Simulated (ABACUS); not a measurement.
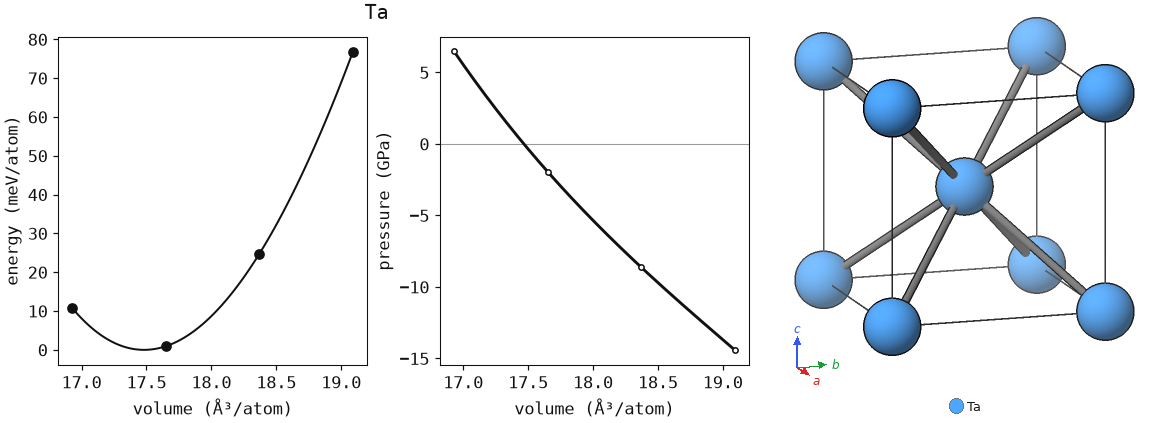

The figure shows the energy and pressure against volume for Ta, space group Im-3m (No. 229). The conventional cell is drawn beside the plot.

Cell as given: a = 2.860 Å, b = 2.860 Å, c = 2.860 Å, α = 109.47°, β = 109.47°, γ = 109.47°; 1 atom.

Method: DFT in plane waves or numerical atomic orbitals with pseudopotentials, no spin polarisation; energies at scaled volumes of the given cell, shape and fractions fixed, counted from the fit's minimum, third-order Birch-Murnaghan fit (ABACUS 3.10.1). Level: SOGGA.

- k mesh: 9×9×9
- occupations: Fermi–Dirac
- smearing width: 0.05 eV
- potentials: PseudoDojo NC SR 0.5 PBE stringent
- wave cutoff: 1796 eV
- density cutoff: 7184 eV
- program settings: basis pw

Q: How stiff is the solid, and where is its volume at rest?

A: A third-order Birch–Murnaghan fit gives V0 = 17.48 Å³/atom, B0 = 188 GPa and B′ = 3.3.

Q: What does the pressure do across the range?

A: It falls from 6.46 GPa at volume 16.93 Å³/atom to −14.40 GPa at 19.09 Å³/atom, and changes sign near 17.48 Å³/atom.

The computed values:

```csv
volume (Å³/atom),energy (meV/atom),pressure (GPa)
16.93,10.71,6.46
17.65,0.95,-1.94
18.37,24.79,-8.62
19.09,76.84,-14.40
```

Cost: 4 of the runs behind this (SOGGA equation of state) took 6.4 to 7.5 s of wall time each, on 4 MPI ranks of Intel Xeon Platinum 8559C (Emerald Rapids). The hosts were shared, so the times are rough.
